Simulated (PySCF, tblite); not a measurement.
# C2H6: changes of charge

Wanted: changes of charge for C2H6 (`CC`).

Programs: tblite 0.8.0 and PySCF 2.14.0, with routines of our own; each step states its level. All values are computed. Atoms count from 0.

**Experimental background.**

Gas-phase NMR on pure $^{13}$C-enriched ethane at room temperature, extrapolated to zero density, gives absolute isotropic shieldings for $^{13}$C$_2$H$_6$ of $180.775 \pm 0.002$ ppm for carbon and $29.889 \pm 0.002$ ppm for hydrogen [1]. Both rest on adopted shieldings of liquid TMS, $186.37$ and $32.815$ ppm [1], so the absolute carbon scale is less certain than the quoted error suggests. The spin–spin couplings are $^1J(\mathrm{C,H}) = 124.98 \pm 0.03$ Hz, $^1J(\mathrm{C,C}) = 35.00 \pm 0.02$ Hz, $^2J(\mathrm{C,H}) = -4.79 \pm 0.02$ Hz and $^3J(\mathrm{H,H}) = 8.08 \pm 0.02$ Hz [1]. The last is an average over internal rotation, to be compared with a weighted mean of gauche and trans couplings. Earlier measurements quoted in the same paper differ from these couplings by up to about $0.6$ Hz [1].

The infrared bands come from ethane formed within ices, not from the gas. The CH$_3$ rock lies at $822$ cm$^{-1}$ in a UV-irradiated CH$_3$OH:CH$_4$ ice at 30 K [2]. In an ice grown from C$_2$H$_2$, CO and H on gold at 10 K, bands at $1371$ and $2882$ cm$^{-1}$ are assigned to $\nu_6$ and $\nu_5$ [3]. Ethane produced from acetic acid in xenon at 10 K absorbs at $2880$ and $2973$ cm$^{-1}$ [4]; the lower band agrees with the $\nu_5$ position to $2$ cm$^{-1}$. Against a static calculation at the equilibrium geometry, vibrational averaging lowers both shieldings, while the C–H stretching bands fall roughly $100$ cm$^{-1}$ or more below harmonic values, mostly through anharmonicity and only by about $10$ cm$^{-1}$ through the surroundings.

Sources

[1] "Gas-Phase Studies of NMR Shielding and Indirect Spin–Spin Coupling in 13C-Enriched Ethane and Ethylene" (2024, doi:10.3390/molecules29184460)
[2] "Formation rates of complex organics in UV irradiated CH3OH-rich ices I: Experiments" (2009, arXiv:0908.1169)
[3] "Formation of interstellar propanal and 1-propanol ice: a pathway involving solid-state CO hydrogenation" (2019, arXiv:1905.07801)
[4] "UV-photoprocessing of acetic acid (CH3COOH)-bearing interstellar ice analogs" (2023, arXiv:2312.01845)

This is context; the session makes no direct comparison.

### Step 1. The starting structure

8 atoms, charge 0, multiplicity 1; geometry from: start built from the parent or by distance geometry.

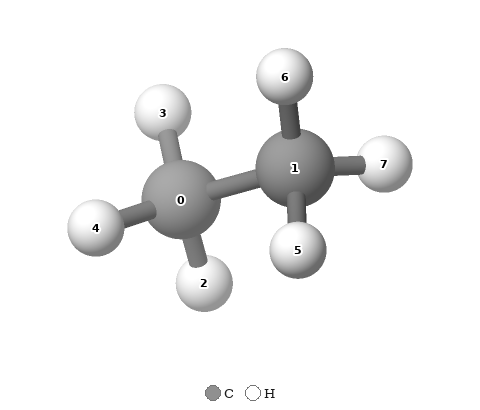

The starting geometry (carbon grey, hydrogen white).

### Step 2. Relaxing the molecule with GFN2-xTB

The job: settings as JSON, then the geometry in Å.

```
{"job": {"kind": "relax", "xc": "GFN2-xTB", "basis": "xTB"}, "charge": 0, "multiplicity": 1}
C     -0.745700     0.098000    -0.008200
C      0.745900    -0.055900    -0.017200
H     -1.171100    -0.552900    -0.801400
H     -0.936000     1.186500    -0.215800
H     -1.212800    -0.248900     0.968500
H      0.883300    -1.107900     0.386100
H      1.254000     0.679700     0.641800
H      1.200500     0.020200    -1.002800
```

Command:

```
$ OMP_NUM_THREADS=1 python redox_run.py task.json out
```

This one command runs all jobs of the session in turn.

Standard output:

```text
step      E/eV     max force
  0    -199.38885    2.074
  1    -199.51217    0.946
  2    -199.56024    0.712
  3    -199.58980    0.584
  4    -199.60702    0.336
  5    -199.61596    0.254
  6    -199.62156    0.210
  7    -199.62294    0.101
  8    -199.62352    0.082
  9    -199.62412    0.083
 10    -199.62470    0.099
 11    -199.62517    0.064
 12    -199.62561    0.063
 13    -199.62617    0.089
 14    -199.62682    0.099
 15    -199.62733    0.075
 16    -199.62769    0.056
 17    -199.62811    0.080
 18    -199.62876    0.115
 19    -199.62965    0.142
 20    -199.63050    0.107
 21    -199.63111    0.061
 22    -199.63155    0.064
 23    -199.63201    0.087
 24    -199.63243    0.084
 25    -199.63264    0.042
 26    -199.63273    0.024
 27    -199.63277    0.020
 28    -199.63280    0.017
 29    -199.63281    0.008
```

Relaxation path:

```csv
step,energy from step 0 (eV),largest force (eV/Å)
0,0.0000,2.0736
1,-0.1233,0.9459
2,-0.1714,0.7120
3,-0.2010,0.5839
4,-0.2182,0.3358
5,-0.2271,0.2544
6,-0.2327,0.2100
7,-0.2341,0.1013
8,-0.2347,0.0822
9,-0.2353,0.0830
10,-0.2358,0.0986
11,-0.2363,0.0645
12,-0.2368,0.0634
13,-0.2373,0.0887
14,-0.2380,0.0994
15,-0.2385,0.0752
16,-0.2388,0.0564
17,-0.2393,0.0797
18,-0.2399,0.1146
19,-0.2408,0.1422
20,-0.2417,0.1068
21,-0.2423,0.0613
22,-0.2427,0.0642
23,-0.2432,0.0871
24,-0.2436,0.0841
25,-0.2438,0.0421
26,-0.2439,0.0241
27,-0.2439,0.0196
28,-0.2440,0.0172
29,-0.2440,0.0076
```

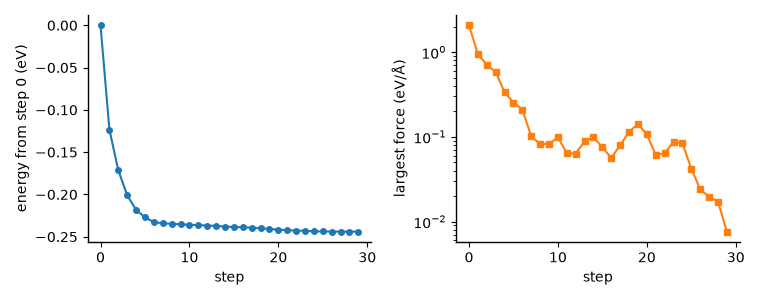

Energy and largest force along the relaxation.

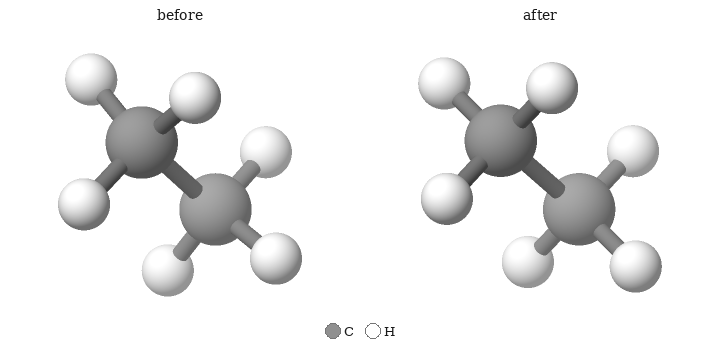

The geometry before (left) and after (right).

Distances of close pairs at the start and the end, largest changes first:

| bond | before (Å) | after (Å) | change (Å) |
| --- | --- | --- | --- |
| C0–H4 | 1.137 | 1.088 | -0.049 |
| C1–H5 | 1.135 | 1.088 | -0.047 |
| C0–H3 | 1.124 | 1.088 | -0.037 |
| C0–H2 | 1.111 | 1.088 | -0.023 |
| C1–H6 | 1.111 | 1.088 | -0.023 |
| C0–C1 | 1.500 | 1.522 | +0.022 |
| C1–H7 | 1.088 | 1.088 | -0.000 |

The end geometry stands in the next job.

### Step 3. Harmonic vibrations with GFN2-xTB

The job: settings as JSON, then the geometry in Å.

```
{"job": {"kind": "ir", "xc": "GFN2-xTB", "basis": "xTB"}, "charge": 0, "multiplicity": 1}
C     -0.751691     0.104071    -0.021433
C      0.755914    -0.099181     0.009260
H     -1.213942    -0.568971    -0.740204
H     -0.994538     1.125960    -0.304453
H     -1.183746    -0.091995     0.957357
H      0.999026    -1.120767     0.292979
H      1.218734     0.574471     0.727153
H      1.188357     0.095237    -0.969789
```

Standard output:

```text
mode    cm-1     km/mol
  1     302.0      0.00
  2     861.3      9.55
  3     861.4      9.46
  4    1069.1      0.00
  5    1209.6      0.00
  6    1209.7      0.00
  7    1400.0      0.38
  8    1434.1      0.00
  9    1507.6      0.03
 10    1507.7      0.04
 11    1509.3      4.10
 12    1509.4      4.10
 13    3023.2      0.02
 14    3023.5      0.04
 15    3034.6      0.23
 16    3040.1     91.96
 17    3040.4     92.11
 18    3041.5     52.59
ZPE 194.899  H(298)-E 206.485  G(298)-E 138.652 kJ/mol  S 227.51 J/(mol K)
```

Which atoms move in the most intense modes:

```
cm⁻¹  km/mol                               atoms
 861     9.6  H7 28 %, H4 28 %, H5 12 %, H3 12 %
 861     9.5  H6 24 %, H2 24 %, H3 20 %, H5 20 %
1400     0.4  H3 14 %, H4 14 %, H2 14 %, H6 14 %
1509     4.1  H5 26 %, H3 21 %, H6 17 %, H2 17 %
1509     4.1  H7 30 %, H4 20 %, H6 15 %, H2 13 %
3040    92.0                    H2 38 %, H6 35 %
3040    92.1  H5 28 %, H3 24 %, H4 21 %, H7 17 %
3042    52.6  H4 26 %, H7 23 %, H5 15 %, H3 14 %
```

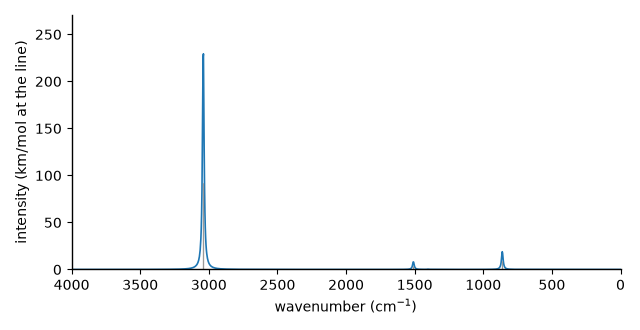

The infrared spectrum from these modes, unscaled. Lines are broadened to a width of 14 cm⁻¹ (Lorentzian).

### Step 4. Relaxing the molecule at PBE0-D3(BJ)/def2-SVP

Settings changed since step 3:

```diff
@@ -1,2 +1,2 @@
-{"job": {"kind": "ir", "xc": "GFN2-xTB", "basis": "xTB"}, "charge": 0, "multiplicity": 1}
+{"job": {"xc": "PBE0", "basis": "def2-SVP", "d3": "d3bj", "grid": 1, "kind": "geom"}, "charge": 0, "multiplicity": 1}
 C     -0.751691     0.104071    -0.021433
```

Standard output:

```text
step   0  E = -79.66589470  max force = 0.012844
step   1  E = -79.66677216  max force = 0.002240
step   2  E = -79.66678200  max force = 0.000062
optimisation converged
```

Wall time 2.5 s (1 thread of Intel Xeon Platinum 8488C, shared host).

Along the way:

```csv
step,energy from step 0 (eV),largest force component (eV/Å)
0,0.0000,0.6605
1,-0.0239,0.1152
2,-0.0241,0.0032
```

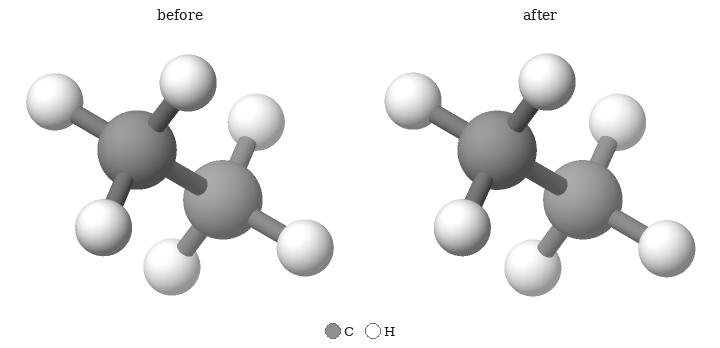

The geometry before (left) and after (right).

Close pairs (by a distance rule), those that changed most:

| bond | before (Å) | after (Å) | change (Å) |
| --- | --- | --- | --- |
| C0–H4 | 1.088 | 1.101 | +0.014 |
| C1–H5 | 1.088 | 1.101 | +0.014 |
| C1–H7 | 1.088 | 1.101 | +0.014 |
| C0–H2 | 1.088 | 1.101 | +0.014 |
| C0–H3 | 1.088 | 1.101 | +0.014 |
| C1–H6 | 1.088 | 1.101 | +0.014 |
| C0–C1 | 1.522 | 1.519 | -0.003 |

The end geometry stands in the next job.

| at the end point | value |
| --- | --- |
| point group (found at 0.08 Å tolerance) | D3d |
| rotational constants (GHz, main isotopes) | 79.689, 20.043, 20.043 |
| dipole moment (D) | 0.00 |

### Step 5. Harmonic vibrations (C2H6): PBE0-D3(BJ)/def2-SVP

The job: settings as JSON, then the geometry in Å.

```
{"job": {"xc": "PBE0", "basis": "def2-SVP", "d3": "d3bj", "grid": 2, "kind": "hessian"}, "charge": 0, "multiplicity": 1}
C     -0.750163     0.103646    -0.022529
C      0.754765    -0.098921     0.010272
H     -1.234258    -0.570870    -0.746178
H     -1.014265     1.133962    -0.308375
H     -1.206574    -0.089967     0.960960
H      1.018857    -1.129170     0.296368
H      1.238915     0.575761     0.733728
H      1.211147     0.094412    -0.973284
```

Standard output:

```text
coarse grid: 5896 points
cycle   1  E = -79.6338611239  dE = -1.328e-01  |g| = 2.711e-01  |ddm| = 2.417e+00
cycle   2  E = -79.6296947195  dE =  4.166e-03  |g| = 3.069e-01  |ddm| = 5.523e-01
cycle   3  E = -79.6551440515  dE = -2.545e-02  |g| = 9.225e-03  |ddm| = 2.709e-01
cycle   4  E = -79.6551628728  dE = -1.882e-05  |g| = 2.265e-03  |ddm| = 8.999e-03
cycle   5  E = -79.6551641152  dE = -1.242e-06  |g| = 5.156e-05  |ddm| = 2.217e-03
final grid: 54648 points
cycle   6  E = -79.6667787030  dE = -1.023e-05  |g| = 5.596e-03  |ddm| = 1.454e-02
cycle   7  E = -79.6667762799  dE =  2.423e-06  |g| = 6.380e-03  |ddm| = 1.012e-02
cycle   8  E = -79.6667870697  dE = -1.079e-05  |g| = 8.836e-05  |ddm| = 5.450e-03
cycle   9  E = -79.6667870715  dE = -1.819e-09  |g| = 1.262e-05  |ddm| = 9.324e-05
cycle  10  E = -79.6667870716  dE = -3.894e-11  |g| = 3.339e-07  |ddm| = 1.492e-05
converged SCF energy = -79.6667870716

mode    cm-1
  1     321.5
  2     821.0
  3     821.0
  4    1039.2
  5    1204.0
  6    1204.0
  7    1379.2
  8    1417.7
  9    1475.6
 10    1475.6
 11    1476.1
 12    1476.2
 13    3053.1
 14    3055.1
 15    3133.7
 16    3133.9
 17    3154.4
 18    3154.6
ZPE 196.165  H(298)-E 207.762  G(298)-E 139.921 kJ/mol  S 227.54 J/(mol K)
```

Wall time 27 s (1 thread of Intel Xeon Platinum 8488C, shared host); peak memory 0.81 GiB.

Zero-point energy 196.16 kJ/mol (xTB gave 194.90).

### Step 6. Single point (C2H6): PBE0-D3(BJ)/ma-def2-TZVP

Geometry: PBE0-D3(BJ)/def2-SVP.

Settings changed since step 5:

```diff
@@ -1,2 +1,2 @@
-{"job": {"xc": "PBE0", "basis": "def2-SVP", "d3": "d3bj", "grid": 2, "kind": "hessian"}, "charge": 0, "multiplicity": 1}
+{"job": {"kind": "sp", "xc": "PBE0", "basis": "ma-def2-TZVP", "d3": "d3bj", "grid": 2}, "charge": 0, "multiplicity": 1}
 C     -0.750163     0.103646    -0.022529
```

Standard output:

```text
coarse grid: 5896 points
cycle   1  E = -79.7328525327  dE = -1.254e-01  |g| = 3.088e-01  |ddm| = 1.622e+00
cycle   2  E = -79.7248203029  dE =  8.032e-03  |g| = 3.611e-01  |ddm| = 4.147e-01
cycle   3  E = -79.7586310779  dE = -3.381e-02  |g| = 1.158e-02  |ddm| = 2.152e-01
cycle   4  E = -79.7586592554  dE = -2.818e-05  |g| = 3.171e-03  |ddm| = 1.109e-02
cycle   5  E = -79.7586616409  dE = -2.386e-06  |g| = 1.452e-04  |ddm| = 2.151e-03
final grid: 54648 points
cycle   6  E = -79.7526313727  dE = -2.710e-05  |g| = 5.676e-03  |ddm| = 3.258e-02
cycle   7  E = -79.7526286005  dE =  2.772e-06  |g| = 6.512e-03  |ddm| = 6.680e-03
cycle   8  E = -79.7526392384  dE = -1.064e-05  |g| = 1.736e-04  |ddm| = 3.760e-03
cycle   9  E = -79.7526392455  dE = -7.058e-09  |g| = 3.196e-05  |ddm| = 1.397e-04
converged SCF energy = -79.7526392455
```

It took 1.8 s on 1 thread of Intel Xeon Platinum 8488C, shared host.

### Step 7. Single point (C₂H₆+ (doublet)): PBE0-D3(BJ)/ma-def2-TZVP

Geometry: PBE0-D3(BJ)/def2-SVP, that of another charge or spin state.

Settings changed since step 6:

```diff
@@ -1,2 +1,2 @@
-{"job": {"kind": "sp", "xc": "PBE0", "basis": "ma-def2-TZVP", "d3": "d3bj", "grid": 2}, "charge": 0, "multiplicity": 1}
+{"job": {"kind": "sp", "xc": "PBE0", "basis": "ma-def2-TZVP", "d3": "d3bj", "grid": 2}, "charge": 1, "multiplicity": 2}
 C     -0.750163     0.103646    -0.022529
```

Standard output:

```text
final grid: 54648 points
cycle   1  E = -79.2869526949  dE = -1.177e-02  |g| = 1.980e-01  |ddm| = 2.942e-01
cycle   2  E = -79.2875142784  dE = -5.616e-04  |g| = 1.935e-01  |ddm| = 2.171e-01
cycle   3  E = -79.3065785851  dE = -1.906e-02  |g| = 4.550e-03  |ddm| = 1.092e-01
cycle   4  E = -79.3065994217  dE = -2.084e-05  |g| = 1.615e-03  |ddm| = 5.252e-03
cycle   5  E = -79.3066098016  dE = -1.038e-05  |g| = 9.818e-04  |ddm| = 4.118e-03
cycle   6  E = -79.3066186031  dE = -8.801e-06  |g| = 8.737e-04  |ddm| = 4.051e-03
cycle   7  E = -79.3066377501  dE = -1.915e-05  |g| = 9.250e-04  |ddm| = 9.772e-03
cycle   8  E = -79.3066458084  dE = -8.058e-06  |g| = 8.994e-04  |ddm| = 4.372e-03
cycle   9  E = -79.3066488558  dE = -3.047e-06  |g| = 9.006e-04  |ddm| = 1.688e-03
cycle  10  E = -79.3066799390  dE = -3.108e-05  |g| = 8.930e-04  |ddm| = 1.799e-02
cycle  11  E = -79.3067127276  dE = -3.279e-05  |g| = 8.022e-04  |ddm| = 2.119e-02
cycle  12  E = -79.3067280747  dE = -1.535e-05  |g| = 7.522e-04  |ddm| = 1.144e-02
cycle  13  E = -79.3067228750  dE =  5.200e-06  |g| = 7.586e-04  |ddm| = 4.164e-03
cycle  14  E = -79.3067705535  dE = -4.768e-05  |g| = 1.079e-03  |ddm| = 5.626e-02
cycle  15  E = -79.3067693749  dE =  1.179e-06  |g| = 2.762e-04  |ddm| = 5.371e-03
cycle  16  E = -79.3067736118  dE = -4.237e-06  |g| = 9.256e-04  |ddm| = 2.410e-02
cycle  17  E = -79.3067742297  dE = -6.179e-07  |g| = 3.558e-04  |ddm| = 3.370e-03
cycle  18  E = -79.3067743331  dE = -1.034e-07  |g| = 1.814e-04  |ddm| = 1.739e-03
cycle  19  E = -79.3067743619  dE = -2.882e-08  |g| = 2.305e-05  |ddm| = 8.062e-04
cycle  20  E = -79.3067743642  dE = -2.338e-09  |g| = 2.341e-05  |ddm| = 8.347e-04
converged SCF energy = -79.3067743642
```

Run time: 6.9 s. Hardware: 1 thread of Intel Xeon Platinum 8488C, shared host.

### Step 8. Optimising the geometry with GFN2-xTB

This step treats C2H6+ (doublet).

The job: settings as JSON, then the geometry in Å.

```
{"job": {"kind": "relax", "xc": "GFN2-xTB", "basis": "xTB"}, "charge": 1, "multiplicity": 2}
C     -0.733900     0.097500    -0.027800
C      0.744000    -0.090300    -0.012700
H     -1.216800    -0.578500    -0.743000
H     -1.016800     1.148600    -0.329000
H     -1.209800    -0.093800     0.972300
H      1.007900    -1.130900     0.287600
H      1.239300     0.581600     0.722700
H      1.222600     0.103400    -0.968300
```

Standard output:

```text
step      E/eV     max force
  0    -184.48811    1.035
  1    -184.51419    0.376
  2    -184.51998    0.188
  3    -184.52178    0.142
  4    -184.52316    0.121
  5    -184.52532    0.171
  6    -184.52244    0.920
  7    -184.53498    0.443
  8    -184.54563    0.498
  9    -183.90805    3.972
 10    -184.55743    0.493
 11    -184.56140    0.447
 12    -184.56875    0.293
 13    -184.57350    0.238
 14    -184.57810    0.170
 15    -184.57954    0.140
 16    -184.58082    0.069
 17    -184.58137    0.055
 18    -184.58161    0.045
 19    -184.58176    0.041
 20    -184.58195    0.040
 21    -184.58212    0.039
 22    -184.58224    0.034
 23    -184.58234    0.031
 24    -184.58246    0.030
 25    -184.58261    0.033
 26    -184.58273    0.031
 27    -184.58279    0.025
 28    -184.58285    0.022
 29    -184.58291    0.025
 30    -184.58297    0.023
 31    -184.58300    0.018
 32    -184.58301    0.015
 33    -184.58302    0.013
 34    -184.58304    0.011
 35    -184.58305    0.008
```

Relaxation path: (not every step is listed) (the energy doesn't fall at every step)

| step | energy from step 0 (eV) | largest force (eV/Å) |
| --- | --- | --- |
| 0 | 0.0000 | 1.0347 |
| 1 | -0.0261 | 0.3758 |
| 2 | -0.0319 | 0.1882 |
| 3 | -0.0337 | 0.1421 |
| 4 | -0.0350 | 0.1209 |
| 5 | -0.0372 | 0.1708 |
| 6 | -0.0343 | 0.9202 |
| 7 | -0.0469 | 0.4425 |
| 8 | -0.0575 | 0.4978 |
| 10 | -0.0693 | 0.4926 |
| 12 | -0.0806 | 0.2926 |
| 14 | -0.0900 | 0.1701 |
| 16 | -0.0927 | 0.0688 |
| 18 | -0.0935 | 0.0449 |
| 20 | -0.0938 | 0.0398 |
| 22 | -0.0941 | 0.0343 |
| 24 | -0.0943 | 0.0303 |
| 26 | -0.0946 | 0.0313 |
| 28 | -0.0947 | 0.0217 |
| 30 | -0.0949 | 0.0227 |
| 31 | -0.0949 | 0.0181 |
| 32 | -0.0949 | 0.0152 |
| 33 | -0.0949 | 0.0128 |
| 34 | -0.0949 | 0.0108 |
| 35 | -0.0949 | 0.0077 |

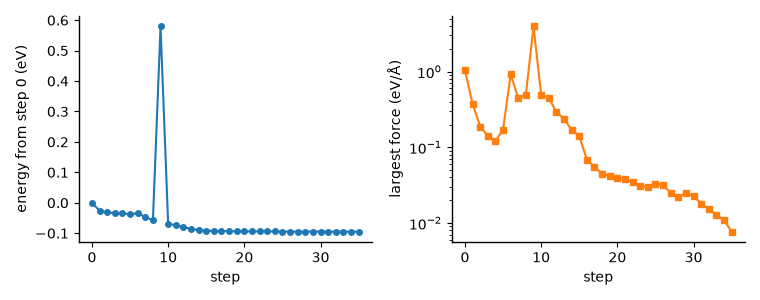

Energy and largest force along the relaxation.

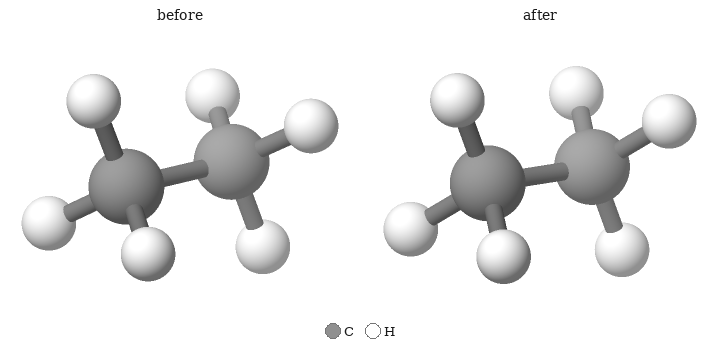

The geometry before (left) and after (right).

Distances of close pairs at the start and the end, largest changes first:

| bond | before (Å) | after (Å) | change (Å) |
| --- | --- | --- | --- |
| C0–H3 | 1.129 | 1.089 | -0.040 |
| C0–C1 | 1.490 | 1.464 | -0.026 |
| C1–H7 | 1.086 | 1.112 | +0.026 |
| C1–H5 | 1.115 | 1.089 | -0.026 |
| C0–H2 | 1.096 | 1.112 | +0.016 |
| C0–H4 | 1.124 | 1.112 | -0.012 |
| C1–H6 | 1.112 | 1.112 | -0.000 |

The end geometry stands in the next job.

### Step 9. Vibrational analysis with GFN2-xTB

The job: settings as JSON, then the geometry in Å.

```
{"job": {"kind": "ir", "xc": "GFN2-xTB", "basis": "xTB"}, "charge": 1, "multiplicity": 2}
C     -0.715024     0.137330    -0.039023
C      0.723880    -0.127494     0.013977
H     -1.248800    -0.601563    -0.675588
H     -0.974655     1.155256    -0.326174
H     -1.224651    -0.147966     0.907200
H      0.981823    -1.146732     0.298168
H      1.258526     0.608365     0.653631
H      1.235439     0.160482    -0.930359
```

Standard output:

```text
mode    cm-1     km/mol
  1     274.2     79.57
  2     457.5      0.06
  3     702.3     70.40
  4     809.1      0.09
  5     824.5     73.41
  6    1104.7      0.01
  7    1172.7      0.07
  8    1177.2    678.24
  9    1252.6     68.09
 10    1276.8      0.01
 11    1355.4     55.44
 12    1420.0      0.00
 13    2685.4      0.16
 14    2703.4    241.54
 15    2794.8    216.10
 16    2814.2      0.05
 17    3031.1      0.00
 18    3045.0     11.88
ZPE 172.867  H(298)-E 185.601  G(298)-E 111.751 kJ/mol  S 247.69 J/(mol K)
```

The strongest bands and the atoms that carry them (share of the mass-weighted mode):

| cm⁻¹ | km/mol | atoms |
| --- | --- | --- |
| 274 | 79.6 | H7 20 %, H6 20 %, H4 20 %, H2 20 % |
| 702 | 70.4 | H4 23 %, H2 23 %, H6 22 %, H7 22 % |
| 824 | 73.4 | H3 22 %, H5 22 %, H6 13 %, H4 13 % |
| 1177 | 678.2 | H7 22 %, H6 22 %, H2 22 %, H4 22 % |
| 1253 | 68.1 | H3 33 %, H5 33 % |
| 1355 | 55.4 | H3 24 %, H5 24 %, H2 10 % |
| 2703 | 241.5 | H4 25 %, H2 24 %, H6 22 %, H7 22 % |
| 2795 | 216.1 | H7 24 %, H6 24 %, H2 23 %, H4 22 % |

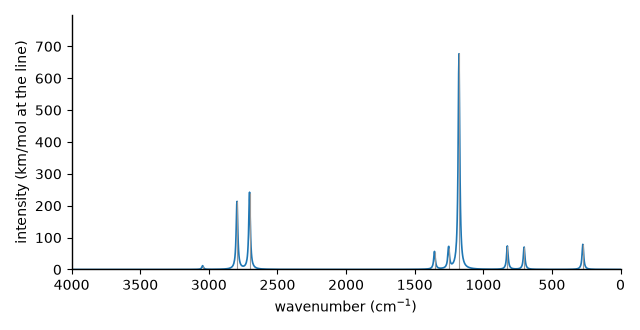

The infrared spectrum from these modes, unscaled. Lines are broadened to a width of 14 cm⁻¹ (Lorentzian).

[end of part 1 of 3]
